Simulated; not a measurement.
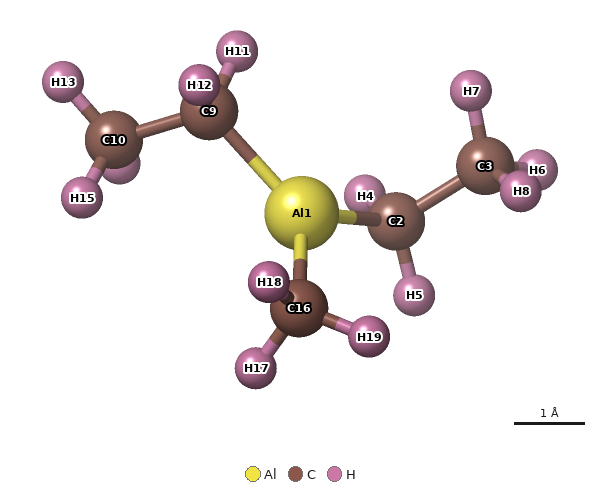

Figure 1. The structure as given in the input (ball-and-stick view, seen at a tilt; atoms are numbered from 1 in the order of the input). Sticks mark near contacts. Bond lengths as drawn: Al–C 1.96 to 1.97 Å, C–C 1.54 Å and C–H 1.10 to 1.11 Å.

**Run report: C₅H₁₃Al (charge +1), single-point calculation**

- system: C₅H₁₃Al, charge +1, multiplicity 2
- method: UKS PBE-D4/def2-TZVP

The geometry comes from this level: PBE0-D4/def2-SVP.

**What the program printed**
```
Functional definition: PBE
  name "PBE"
  cite "Perdew, Burke & Ernzerhof, Phys. Rev. Lett. 77, 3865 (1996) doi:10.1103/PhysRevLett.77.3865"
  parent pbe
  parameter kappa = 0.804
  parameter beta = 0.06672455060314922
  exchange = pbe_x(kappa = kappa, mu = beta*pi^2/3)
  correlation = pbe_c(beta = beta)
these checks for a lower state are left out or cut short: starts
1731 factors; their error is unknown
mean field evaluation 1: about -11976.5234 eV, gradient 7.5e0 eV
mean field evaluation 2: about -11976.6622 eV, gradient 1.9e-1 eV
mean field evaluation 4: about -11976.6068 eV, gradient 4.0e-3 eV
mean field evaluation 8: about -11976.6068 eV, gradient 5.9e-6 eV
mean field -11976.60680824 eV, -440.1321821673 hartree, gradient 5.9e-6 eV, S^2 0.753571; 0 other end points of the search recorded, 0 dependent functions left out
reference -11976.60685932 eV, -440.1321840442 hartree; 28, 27 occupied and 242, 243 virtual orbitals, 1731 factors
Total energy: -11976.92156661 eV, -440.1437493239 hartree
Checks for a lower state left out: starts
```

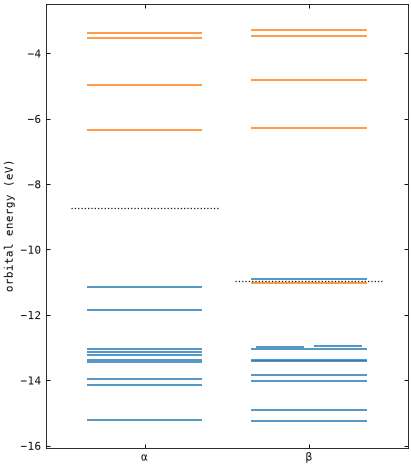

Figure 2. Orbital energies near the frontier for α and β spins; the dotted line parts filled from empty levels, and levels within 0.02 eV of each other stand side by side. α: highest filled −11.14 eV, lowest empty −6.34 eV, 4.80 eV apart; β: highest filled −10.92 eV, lowest empty −11.04 eV, −0.12 eV apart.

The run was set up as follows.

**Input**
```yaml
crystal:
  periodic: [false, false, false]
  atoms:
    - {symbol: Al, position_ang: [-0.185909, -0.368053, 0.009483]}
    - {symbol: C, position_ang: [1.788636, -0.382733, 0.000362]}
    - {symbol: C, position_ang: [2.400581, -0.339881, 1.407459]}
    - {symbol: H, position_ang: [2.153835, 0.482053, -0.583519]}
    - {symbol: H, position_ang: [2.153212, -1.280520, -0.531007]}
    - {symbol: H, position_ang: [3.503967, -0.335833, 1.387754]}
    - {symbol: H, position_ang: [2.093705, 0.561325, 1.965676]}
    - {symbol: H, position_ang: [2.101174, -1.210295, 2.016218]}
    - {symbol: C, position_ang: [-1.159118, 1.350245, 0.001417]}
    - {symbol: C, position_ang: [-1.647508, 1.768874, -1.392305]}
    - {symbol: H, position_ang: [-0.508675, 2.141312, 0.416702]}
    - {symbol: H, position_ang: [-2.025046, 1.283905, 0.685605]}
    - {symbol: H, position_ang: [-2.191582, 2.728886, -1.377864]}
    - {symbol: H, position_ang: [-0.813181, 1.892951, -2.103982]}
    - {symbol: H, position_ang: [-2.333853, 1.024699, -1.831127]}
    - {symbol: C, position_ang: [-1.179981, -2.061916, 0.000016]}
    - {symbol: H, position_ang: [-1.332867, -2.405742, -1.039657]}
    - {symbol: H, position_ang: [-2.181191, -1.978012, 0.453506]}
    - {symbol: H, position_ang: [-0.636219, -2.871265, 0.515271]}
basis:
  gaussian: {orbitals: def2-TZVP, initial_orbitals: start.molden}
total_charge: 1
magnetization: {spin_polarized: true, initial_magnetization: 1}
hamiltonian: {xc: pbe, dispersion: d4}
scf: {omitted_lower_state_checks: [starts]}
output: {orbitals: {seedname: orbitals}}
```

Launched with:
```bash
dft run in.yaml --threads 2 --pin off --events-out ev --progress --plain --max-ram 32768MiB --backend cuda --devices 0, --max-vram 18GiB
```

**Results in brief**

```tsv
quantity	value
outcome	converged
total energy	−11976.9216 eV
mean-field energy	−11976.6069 eV
dispersion energy	−0.3147 eV
⟨S²⟩	0.754
SCF solution under orbital rotations	stable
HOMO (either spin)	−10.92 eV
LUMO (either spin)	−11.04 eV
hardware	2 CPU threads and a GPU, shared host
wall time	7 s (CPU time 4.4 s; the host was busy)
peak memory	0.86 GiB
```

Hardware: one NVIDIA H100 GPU, with 2 threads of AMD EPYC 7R13. The machine and GPU were shared with other jobs. The program was a development build.
